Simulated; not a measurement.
## The antisite Br_O in Na3BrO (Pm-3m) at charge +1

Aim: the structure, spin and electronic states of Br_O in Na3BrO (Pm-3m) with charge +1. The model is a cell of 60 host atoms with 1 O taken out and 1 Br put in.

Program: an electronic-structure code. Level of theory: plane-wave PAW DFT, PBEsol; relaxation and single points of a defect supercell at fixed charge in a uniform background. Results are calculated unless marked as measured.

## (1) The structure

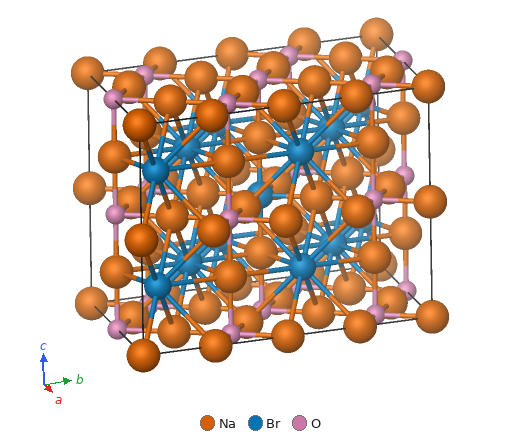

Start, viewed slightly off an axis; sodium orange, bromine blue, oxygen pink. Some periodic images of atoms are drawn too.

The cell holds 60 atoms: 36 Na, 13 Br and 11 O. Its edges and angles: a = 10.156 Å, b = 12.847 Å, c = 9.084 Å, α = 90.0°, β = 90.0°, γ = 108.4°. It derives from Na3BrO (space group Pm-3m). Nearest the centre at fractional (0.667, 0.417, 0.750): Br30 at 0.00 Å, Na18 at 2.27 Å, Na9 at 2.27 Å, Na24 at 2.27 Å, Na51 at 2.27 Å, Na20 at 2.27 Å, Na47 at 2.27 Å, Br55 at 3.93 Å. The cell carries charge +1.

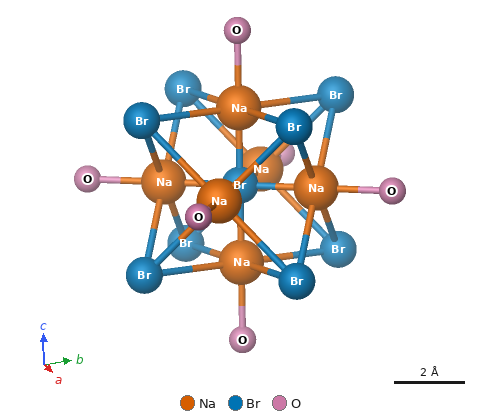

The atoms within 5 Å of the centre.

The host's dielectric constants go in as inputs: 3.26 for the electrons alone, 9.40 with the ions, from a response run on this crystal (DFPT, PBEsol) at that run's own cell.

The cell's shortest repeat is 9.1 Å.

## (2) Relaxing the atoms, PBEsol

Random displacements of about 0.05 Å break the site symmetry at the start, so that the relaxation can reach a distorted minimum if there is one. Forces are taken at one point at (¼, ¼, ¼). The cell holds 1 electron fewer than the neutral one, with a uniform background that keeps it neutral on the whole.

qp1.relax/input.yaml

```yaml
crystal:
  lattice:
    - [9.08406599, 4.54203299, 0.0]
    - [-9.08406599, 9.08406599, 0.0]
    - [0.0, 0.0, 9.08406599]
  atoms:
    - { symbol: Na, position: [0.16666667, 0.16666667, 0.25] }
    - { symbol: Na, position: [0.5, 0.0, 0.25] }
    - { symbol: Na, position: [0.83333333, 0.33333333, 0.25] }
    - { symbol: Na, position: [0.16666667, 0.41666667, 0.25] }
    - { symbol: Na, position: [0.5, 0.25, 0.25] }
    - { symbol: Na, position: [0.83333333, 0.08333333, 0.25] }
    - { symbol: Na, position: [0.0, 0.25, 0.0] }
    - { symbol: Na, position: [0.33333333, 0.08333333, 0.0] }
    - { symbol: Na, position: [0.66666667, 0.41666667, 0.0] }
    - { symbol: Br, position: [0.0, 0.0, 0.0] }
    - { symbol: Br, position: [0.33333333, 0.33333333, 0.0] }
    - { symbol: Br, position: [0.66666667, 0.16666667, 0.0] }
    - { symbol: O, position: [0.0, 0.25, 0.25] }
    - { symbol: O, position: [0.33333333, 0.08333333, 0.25] }
    - { symbol: O, position: [0.66666667, 0.41666667, 0.25] }
    - { symbol: Na, position: [0.16666667, 0.16666667, 0.75] }
    - { symbol: Na, position: [0.5, 0.0, 0.75] }
    - { symbol: Na, position: [0.83333333, 0.33333333, 0.75] }
    - { symbol: Na, position: [0.16666667, 0.41666667, 0.75] }
    - { symbol: Na, position: [0.5, 0.25, 0.75] }
    - { symbol: Na, position: [0.83333333, 0.08333333, 0.75] }
    - { symbol: Na, position: [0.0, 0.25, 0.5] }
    - { symbol: Na, position: [0.33333333, 0.08333333, 0.5] }
    - { symbol: Na, position: [0.66666667, 0.41666667, 0.5] }
    - { symbol: Br, position: [0.0, 0.0, 0.5] }
    - { symbol: Br, position: [0.33333333, 0.33333333, 0.5] }
    - { symbol: Br, position: [0.66666667, 0.16666667, 0.5] }
    - { symbol: O, position: [0.0, 0.25, 0.75] }
    - { symbol: O, position: [0.33333333, 0.08333333, 0.75] }
    - { symbol: Br, position: [0.66666667, 0.41666667, 0.75] }
    - { symbol: Na, position: [0.16666667, 0.66666667, 0.25] }
    - { symbol: Na, position: [0.5, 0.5, 0.25] }
    - { symbol: Na, position: [0.83333333, 0.83333333, 0.25] }
    - { symbol: Na, position: [0.16666667, 0.91666667, 0.25] }
    - { symbol: Na, position: [0.5, 0.75, 0.25] }
    - { symbol: Na, position: [0.83333333, 0.58333333, 0.25] }
    - { symbol: Na, position: [0.0, 0.75, 0.0] }
    - { symbol: Na, position: [0.33333333, 0.58333333, 0.0] }
    - { symbol: Na, position: [0.66666667, 0.91666667, 0.0] }
    - { symbol: Br, position: [0.0, 0.5, 0.0] }
    - { symbol: Br, position: [0.33333333, 0.83333333, 0.0] }
    - { symbol: Br, position: [0.66666667, 0.66666667, 0.0] }
    - { symbol: O, position: [0.0, 0.75, 0.25] }
    - { symbol: O, position: [0.33333333, 0.58333333, 0.25] }
    - { symbol: O, position: [0.66666667, 0.91666667, 0.25] }
    - { symbol: Na, position: [0.16666667, 0.66666667, 0.75] }
    - { symbol: Na, position: [0.5, 0.5, 0.75] }
    - { symbol: Na, position: [0.83333333, 0.83333333, 0.75] }
    - { symbol: Na, position: [0.16666667, 0.91666667, 0.75] }
    - { symbol: Na, position: [0.5, 0.75, 0.75] }
    - { symbol: Na, position: [0.83333333, 0.58333333, 0.75] }
    - { symbol: Na, position: [0.0, 0.75, 0.5] }
    - { symbol: Na, position: [0.33333333, 0.58333333, 0.5] }
    - { symbol: Na, position: [0.66666667, 0.91666667, 0.5] }
    - { symbol: Br, position: [0.0, 0.5, 0.5] }
    - { symbol: Br, position: [0.33333333, 0.83333333, 0.5] }
    - { symbol: Br, position: [0.66666667, 0.66666667, 0.5] }
    - { symbol: O, position: [0.0, 0.75, 0.75] }
    - { symbol: O, position: [0.33333333, 0.58333333, 0.75] }
    - { symbol: O, position: [0.66666667, 0.91666667, 0.75] }
  host:
    repeats: [1, 2, 2]
    atoms:
      - { symbol: Na, position: [0.16666667, 0.33333333, 0.5] }
      - { symbol: Na, position: [0.5, 0.0, 0.5] }
      # ... 13 more atoms of the perfect host
total_charge: 1
basis:
  ecutwfc: 420
  xc_grid: 2
hamiltonian:
  xc: pbesol
kpoints:
  mp_grid: { grid: [1, 1, 1], shift: [0.25, 0.25, 0.25] }
scf:
  occupations: { method: fixed }
  max_iter: 60
output:
  forces: true
  charged_corrections:
    epsilon: 3.26
    static_epsilon: 9.4
    defect_position: [0.666667, 0.416667, 0.75]
relax:
  f_tol: 0.02
  max_steps: 80
  random_displacement: { amplitude: 0.05, seed: 342 }
checkpoint:
  write: "../qp1.relax.run"
  compress: false
  write_wavefunctions: true
  write_every: 100000
```

On the command line:

```
$ dft run input.yaml --threads 4 --pin off --max-ram 7536MiB --backend cpu --events-out ev --progress --plain --runs-dir out
```

Numbers of over 12 decimals in the logs are rounded to 6 here.

What it wrote:

```text
[... repeated set-up lines and file paths are left out, and long positions are rounded to six places ...]
Engine: dft, aarch64-unknown-linux-gnu
Pseudopotentials: kind: paw
Pseudopotential: Na, paw, valence charge 9, recommended cutoff 420 eV (normal), Na.paw
Pseudopotential: Br, paw, valence charge 7, recommended cutoff 420 eV (normal), Br.paw
Pseudopotential: O, paw, valence charge 6, recommended cutoff 420 eV (normal), O.paw
Functional definition: PBEsol
  exchange = pbesol_x
  correlation = pbesol_c
Crystal: 60 atoms, lattice volume = 1124.429 Å³
Basis set: ecut = 420 eV, 22007 PW (Γ), exchange–correlation on 144×180×128 points (8 copies of the dense FFT grid, shifted against one another)
Bands: 300, of which v1, the nominal top of the filled ones, is band 240 counted from 1 (239 counted from 0)
Symmetry: 1 space group operations
k-points: 1
Non-local potential: Na, projectors of the file, l = 0: 3, l = 1: 2, l = 2: 1
Non-local potential: Br, projectors of the file, l = 0: 2, l = 1: 2, l = 2: 2
Non-local potential: O, projectors of the file, l = 0: 2, l = 1: 2, l = 2: 1
PAW form: soft (Blöchl's): semilocal exchange-correlation on the pseudo side does not see the compensation charge
PAW frozen core: Na, regenerated for the run's functional, and the local potential with it (the file was generated under x = pbe(κ = 0.804, μ = 0.219515), c = pbe(β = 0.066725))
PAW frozen core: Br, regenerated for the run's functional, and the local potential with it (the file was generated under x = pbe(κ = 0.804, μ = 0.219515), c = pbe(β = 0.066725))
PAW frozen core: O, regenerated for the run's functional, and the local potential with it (the file was generated under x = pbe(κ = 0.804, μ = 0.219515), c = pbe(β = 0.066725))
PAW one-centre angular grid: Na, 110 points (default); XC on 64 Gauss nodes
PAW one-centre angular grid: Br, 110 points (default); XC on 64 Gauss nodes
PAW one-centre angular grid: O, 110 points (default); XC on 64 Gauss nodes
Initial density: superposition of atomic densities (neutral atoms scaled as one to the charged cell's electrons: chi_scale 0, normalization atom), corrected by the library's trained network
Initial wavefunctions: pseudopotential atomic-orbital guess
Functional: x = pbesol(κ = 0.804, μ = 0.123457), c = pbesol(β = 0.046)
SCF iter   1: F=—  HF=-94929.864503 eV  |F-HF|=—  |Δ(HF+E_count)|=         —  Δρ=4.59e-3  dr2=2.57e-1  ethr=1.77e-3  ⟨swp⟩=5.0  Hψ=979  notcnv=0  defer=58
preconditioner: auto → Resta (q_TF=auto, 2.367 Å⁻¹)  ε∞=3.0  [insulator: Δε(μ)=2.629 eV  Ē_g=10.920 eV  n_scr=252 (ndim 8)  ℏωp=15.3 eV  f_vac=0.009  ε∞_Penn≈3.0]
SCF iter   2: F=—  HF=-94929.788705 eV  |F-HF|=—  |Δ(HF+E_count)|=   7.58e-2  Δρ=2.06e-3  dr2=7.02e-2  ethr=5.35e-5  ⟨swp⟩=2.0  Hψ=409  notcnv=0  defer=58
SCF iter   3: F=—  HF=-94929.771688 eV  |F-HF|=—  |Δ(HF+E_count)|=   1.70e-2  Δρ=1.19e-3  dr2=2.09e-2  ethr=1.46e-5  ⟨swp⟩=2.0  Hψ=332  notcnv=0  defer=58
SCF iter   4: F=—  HF=-94929.763382 eV  |F-HF|=—  |Δ(HF+E_count)|=   8.31e-3  Δρ=3.33e-4  dr2=1.68e-3  ethr=4.36e-6  ⟨swp⟩=2.0  Hψ=332  notcnv=0  defer=58
SCF iter   5: F=—  HF=-94929.762433 eV  |F-HF|=—  |Δ(HF+E_count)|=   9.49e-4  Δρ=1.79e-4  dr2=3.34e-4  ethr=3.50e-7  ⟨swp⟩=2.0  Hψ=395  notcnv=0  defer=58
SCF iter   6: F=—  HF=-94929.762420 eV  |F-HF|=—  |Δ(HF+E_count)|=   1.29e-5  Δρ=9.33e-5  dr2=9.07e-5  ethr=6.96e-8  ⟨swp⟩=2.0  Hψ=328  notcnv=0  defer=58
SCF iter   7: F=-94929.762421 eV  HF=-94929.762420 eV  |F-HF|=1.05e-6  |Δ(HF+E_count)|=   3.79e-7  Δρ=2.15e-5  dr2=5.33e-6  ethr=2.08e-9  ⟨swp⟩=3.0  Hψ=870  notcnv=0
SCF 1 converged in 7 iterations: F = -94929.762421 eV  dr2 = 5.33e-6
  greatest PAW one-centre occupation: 0.999 electrons in one spin orbital (limit 2), on the Na atom at site 50 (counted from 0), in its partial waves of l = 0
relax step   1: F+E_penalty+E_count = -94929.76242126 eV  Δ(F+E_penalty+E_count) = +0.000e0 eV  max|allowed force component| = 4.229e0 eV/Å  Δτ_max = 0.0000 Å  (7 SCF iters, dr2 threshold 1.00e-5 eV, accepted)
[... the SCF cycles and remarks between the steps are left out from here to the last step ...]
relax step   2: F+E_penalty+E_count = -94932.49988236 eV  Δ(F+E_penalty+E_count) = -2.737e0 eV  max|allowed force component| = 1.495e0 eV/Å  Δτ_max = 0.1990 Å  (7 SCF iters, dr2 threshold 1.00e-4 eV, accepted)
relax step   3: F+E_penalty+E_count = -94933.07426714 eV  Δ(F+E_penalty+E_count) = -5.744e-1 eV  max|allowed force component| = 1.527e-1 eV/Å  Δτ_max = 0.2000 Å  (7 SCF iters, dr2 threshold 1.00e-4 eV, accepted)
relax step   4: F+E_penalty+E_count = -94933.10713285 eV  Δ(F+E_penalty+E_count) = -3.287e-2 eV  max|allowed force component| = 3.748e-2 eV/Å  Δτ_max = 0.2000 Å  (8 SCF iters, dr2 threshold 1.46e-6 eV, accepted)
relax step   5: F+E_penalty+E_count = -94933.13876459 eV  Δ(F+E_penalty+E_count) = -3.163e-2 eV  max|allowed force component| = 3.974e-2 eV/Å  Δτ_max = 0.2000 Å  (10 SCF iters, accepted)
relax step   6: F+E_penalty+E_count = -94933.13062935 eV  Δ(F+E_penalty+E_count) = +8.135e-3 eV  max|allowed force component| = 1.241e-1 eV/Å  Δτ_max = 0.1952 Å  (10 SCF iters, rejected (line search))
relax step   7: F+E_penalty+E_count = -94933.14720466 eV  Δ(F+E_penalty+E_count) = -8.440e-3 eV  max|allowed force component| = 2.631e-2 eV/Å  Δτ_max = 0.0976 Å  (8 SCF iters, accepted)
relax step   8: F+E_penalty+E_count = -94933.15136301 eV  Δ(F+E_penalty+E_count) = -4.158e-3 eV  max|allowed force component| = 6.979e-3 eV/Å  Δτ_max = 0.0933 Å  (8 SCF iters, accepted)
relax step   9: F+E_penalty+E_count = -94933.15280046 eV  Δ(F+E_penalty+E_count) = -1.437e-3 eV  max|allowed force component| = 4.867e-2 eV/Å  Δτ_max = 0.1466 Å  (8 SCF iters, accepted)
relax step  10: F+E_penalty+E_count = -94933.15411753 eV  Δ(F+E_penalty+E_count) = -1.317e-3 eV  max|allowed force component| = 2.735e-2 eV/Å  Δτ_max = 0.0275 Å  (7 SCF iters, accepted)
relax step  11: F+E_penalty+E_count = -94933.15590548 eV  Δ(F+E_penalty+E_count) = -1.788e-3 eV  max|allowed force component| = 3.787e-3 eV/Å  Δτ_max = 0.0357 Å  (7 SCF iters, accepted)
relax step  12: F+E_penalty+E_count = -94933.15613070 eV  Δ(F+E_penalty+E_count) = -2.252e-4 eV  max|allowed force component| = 1.320e-2 eV/Å  Δτ_max = 0.0731 Å  (8 SCF iters, accepted)
SCF iter   1: F=—  HF=-94933.160357 eV  |F-HF|=—  |Δ(HF+E_count)|=         —  Δρ=9.15e-4  dr2=6.02e-3  ethr=1.22e-5  ⟨swp⟩=5.0  Hψ=606  notcnv=0  defer=58
SCF iter   2: F=—  HF=-94933.158332 eV  |F-HF|=—  |Δ(HF+E_count)|=   2.02e-3  Δρ=4.78e-4  dr2=1.70e-3  ethr=1.25e-6  ⟨swp⟩=2.0  Hψ=491  notcnv=0  defer=58
SCF iter   3: F=—  HF=-94933.157642 eV  |F-HF|=—  |Δ(HF+E_count)|=   6.90e-4  Δρ=2.69e-4  dr2=7.59e-4  ethr=3.54e-7  ⟨swp⟩=2.0  Hψ=480  notcnv=0  defer=58
SCF iter   4: F=—  HF=-94933.157494 eV  |F-HF|=—  |Δ(HF+E_count)|=   1.48e-4  Δρ=3.35e-5  dr2=1.17e-5  ethr=1.58e-7  ⟨swp⟩=2.0  Hψ=327  notcnv=0  defer=56
SCF iter   5: F=—  HF=-94933.156475 eV  |F-HF|=—  |Δ(HF+E_count)|=   1.02e-3  Δρ=1.29e-5  dr2=1.46e-6  ethr=2.44e-9  ⟨swp⟩=2.0  Hψ=480  notcnv=0  defer=56
SCF iter   6: F=—  HF=-94933.156476 eV  |F-HF|=—  |Δ(HF+E_count)|=   9.07e-7  Δρ=1.41e-5  dr2=2.06e-6  ethr=3.05e-10  ⟨swp⟩=2.0  Hψ=434  notcnv=0  defer=56
SCF iter   7: F=-94933.156476 eV  HF=-94933.156476 eV  |F-HF|=2.50e-8  |Δ(HF+E_count)|=   3.67e-7  Δρ=1.48e-6  dr2=1.77e-8  ethr=2.08e-11  ⟨swp⟩=3.0  Hψ=872  notcnv=0
SCF 13 converged in 7 iterations: F = -94933.156476 eV  dr2 = 1.77e-8
relax step  13: F+E_penalty+E_count = -94933.15647559 eV  Δ(F+E_penalty+E_count) = -3.449e-4 eV  max|allowed force component| = 1.666e-2 eV/Å  Δτ_max = 0.0267 Å  (7 SCF iters, accepted)
NSCF: frozen V_eff on 1 k-points
the band table was solved once a step of the walk had ended and its energy, with any forces and stress, was formed, with the checks that follow a solve (1268 applications of the Hamiltonian). They found nothing against the state; [...]
SCF converged after 7 iterations
Free energy (F): -94933.156476 eV
Harris-Foulkes:  -94933.156476 eV  (|F-HF|=2.50e-8)
Internal energy: -94933.156476 eV  (E = F + TS)
E sigma→0 (E₀):  -94933.156476 eV
Fermi energy:    3.719158 eV
--- Per-component energies (eV) ---
  E_band       = -7520.306421
  E_kinetic    = 8028.959441
  E_local      = -53869.320562  (includes V_loc(G=0)·N_el)
  E_nonlocal   = 5629.194906
  E_hartree    = 19411.001607
  E_xc         = -5607.732137
  E_vxc        = -4198.004987  (∫ρ·V_xc dr)
  E_paw        = -39428.391371  (= ΣΔE_a)
  E_vpaw       = -1933.163408  (= ΣTr[D̂ρ^β])
  E_aug_tail   = 0.025731  (compensation charges beyond the density's cutoff)
  E_ewald      = -29100.450747
  E_core_change = 3.556657  (= ΣΔE_core)
  E_smearing   = -0.000000  (= −TS)
  E_closure    = -0.000000  (closes the sum)
  E_deformation_potential = 11.567722  (in the stress; not in F)
  Σ components = -94933.156476   (vs F -94933.156476, Δ=0.00e0)
--- Forces (eV/Å), atoms counted from 1 ---
  atom   1  Na    -0.00034824    -0.00079106     0.00036948
  atom   2  Na     0.00049680    -0.00106420    -0.00115890
  [... 6 atoms left out ...]
  atom   9  Na     0.00046067     0.00013810    -0.00704544
  [... 8 atoms left out ...]
  atom  18  Na    -0.00505970     0.00071810     0.00202068
  [... 1 atom left out ...]
  atom  20  Na     0.00088891     0.00528796     0.00094853
  [... 3 atoms left out ...]
  atom  24  Na     0.00175971     0.00006600    -0.00624630
  [... 5 atoms left out ...]
  atom  30  Br     0.01666254    -0.01228302     0.00975571
  [... 9 atoms left out ...]
  atom  40  Br     0.00360518    -0.00125356    -0.00001682
  [... 1 atom left out ...]
  atom  42  Br    -0.00339662     0.00106109     0.00209294
  [... 4 atoms left out ...]
  atom  47  Na    -0.01019080    -0.00103277    -0.00094434
  [... 3 atoms left out ...]
  atom  51  Na     0.00114913     0.00346350     0.00103784
  [... 3 atoms left out ...]
  atom  55  Br    -0.00147881    -0.00331276    -0.00069460
  [... 5 atoms left out ...]
  max |Σ_I F_I| component: 2.67e-5 eV/Å
--- Charged-cell corrections in eV (Makov–Payne, q = +1.000 e, ε = 9.400) ---
  F (periodic)     = -94933.156476  (uncorrected; the corrections below are reported, never added to it)
  E_corr1          = +0.204511  (monopole, q²α_M/2εL)
  F Makov-Payne    = -94932.951964  (F + E_corr1; no measured alignment; for a localised charge, not one spread in a band: unchecked)
  no potential alignment in this run, which stands beside a crystal: run the host's input off dft write-host-input, and read the two finished runs by dft place-levels (neither reads a slab, a wire or a sheet, whose cell leaves a vacuum)
--- Band table (eV) ---
  k-point 0: bands = ["-46.7758", "-46.7731", "-46.7603", "-46.7563", [... 292 left out ...] "11.3602", "11.4223", "11.4508", "11.4866"]
--- Relaxed structure (13 steps of the walk, 12 accepted, 0 SCFs on fresh bases) ---
  F+E_penalty+E_count = -94933.15647559 eV   max|allowed force component| = 1.666e-2 eV/Å
  atoms:
    - { symbol: Na, position: [0.170515, 0.166407, 0.243992] }
    - { symbol: Na, position: [0.502657, 0.000916, 0.249158] }
    [... 6 atoms left out ...]
    - { symbol: Na, position: [0.634539, 0.372630, 0.029471] }
    [... 8 atoms left out ...]
    - { symbol: Na, position: [0.854784, 0.316511, 0.737394] }
    [... 1 atom left out ...]
    - { symbol: Na, position: [0.478153, 0.227044, 0.709294] }
    [... 3 atoms left out ...]
    - { symbol: Na, position: [0.699053, 0.460992, 0.471045] }
    [... 5 atoms left out ...]
    - { symbol: Br, position: [0.666707, 0.416947, 0.750106] }
    [... 9 atoms left out ...]
    - { symbol: Br, position: [-0.005448, 0.493972, -0.004759] }
    [... 1 atom left out ...]
    - { symbol: Br, position: [0.661211, 0.665950, -0.004348] }
    [... 4 atoms left out ...]
    - { symbol: Na, position: [0.478796, 0.517034, 0.762893] }
    [... 3 atoms left out ...]
    - { symbol: Na, position: [0.855357, 0.606525, 0.790845] }
    [... 3 atoms left out ...]
    - { symbol: Br, position: [-0.001897, 0.499351, 0.505717] }
    [... 5 atoms left out ...]
```

Wall time 3.3 min (4 threads of Arm Neoverse V1, shared host); peak memory 2 GiB.

Step by step:

| step | energy less that of the first step (eV) | largest force component (eV/Å) |
| --- | --- | --- |
| 1 | 0.0000 | 4.2293 |
| 2 | -2.7375 | 1.4951 |
| 3 | -3.3118 | 0.1527 |
| 4 | -3.3447 | 0.0375 |
| 5 | -3.3763 | 0.0397 |
| 6 | -3.3682 | 0.1241 |
| 7 | -3.3848 | 0.0263 |
| 8 | -3.3889 | 0.0070 |
| 9 | -3.3904 | 0.0487 |
| 10 | -3.3917 | 0.0274 |
| 11 | -3.3935 | 0.0038 |
| 12 | -3.3937 | 0.0132 |
| 13 | -3.3941 | 0.0167 |

Relaxation step 6 was tried and not accepted.

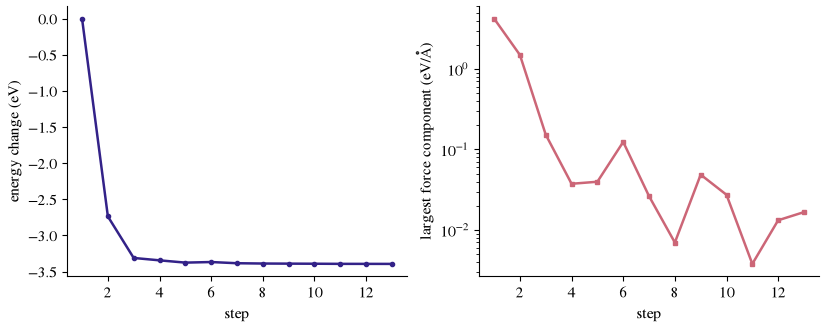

Energy and largest force along the relaxation.

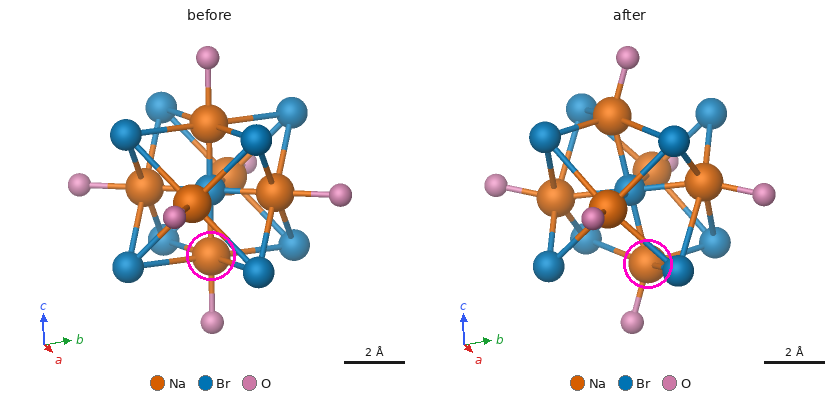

Before and after: the atoms that start within 5 Å of the centre. Na24, which moves most, is ringed if it is among them.

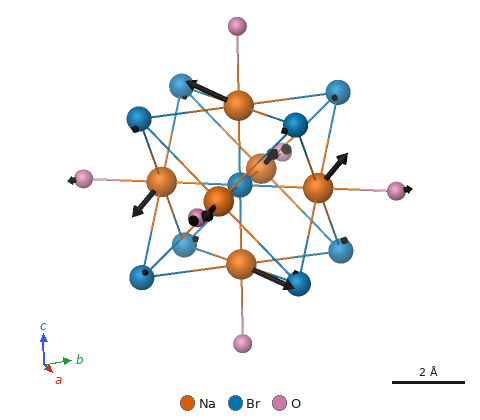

Displacements in the relaxation from the typed sites near the centre, exaggerated, the mean shift taken out; the longest in the cell stands for 0.62 Å.

The atoms that moved most (Å, from the sites as typed, ahead of the random displacement, the mean shift of all atoms taken out):

| atom | dx | dy | dz | length |
| --- | --- | --- | --- | --- |
| Na24 | -0.108 | 0.548 | -0.265 | 0.618 |
| Na9 | 0.108 | -0.548 | 0.266 | 0.618 |
| Na20 | 0.010 | -0.309 | -0.372 | 0.484 |
| Na51 | -0.011 | 0.309 | 0.369 | 0.482 |
| Na18 | 0.348 | -0.057 | -0.116 | 0.371 |
| Na47 | -0.347 | 0.057 | 0.115 | 0.370 |
| Na5 | -0.003 | -0.016 | 0.352 | 0.353 |
| Na36 | 0.003 | 0.015 | -0.352 | 0.352 |

The largest force component ends at 0.0167 eV/Å, within the tolerance of 0.02 eV/Å. The energy fell by 3.39 eV, counted from the randomly displaced start.

Neighbours of Br30 at the end:

| atom | distance (Å) |
| --- | --- |
| Na24 | 2.596 |
| Na9 | 2.599 |
| Na51 | 2.605 |
| Na20 | 2.608 |
| Na47 | 2.619 |
| Na18 | 2.624 |
| Br26 | 3.863 |
| Br40 | 3.865 |
| Br11 | 3.888 |
| Br55 | 3.889 |
| Br42 | 3.915 |
| Br27 | 3.919 |

(Part 1 of 2 ends here.)

[Logs are printed without paths, hosts, clocks, repeated set-up lines and the standing remarks that a program may print on its own settings, such as how far it seeks lower states.]

[Hosts, paths, dates, database ids (printed as entryN), source tags and the programs' standing remarks are cut or masked in the printed files.]

[A defect's name tells the site on which it was built; relaxed atoms can leave that site.]

[For some hosts the program warned that the k-mesh of the response run may be too coarse for force constants and the static dielectric constant; such warnings are not shown here.]
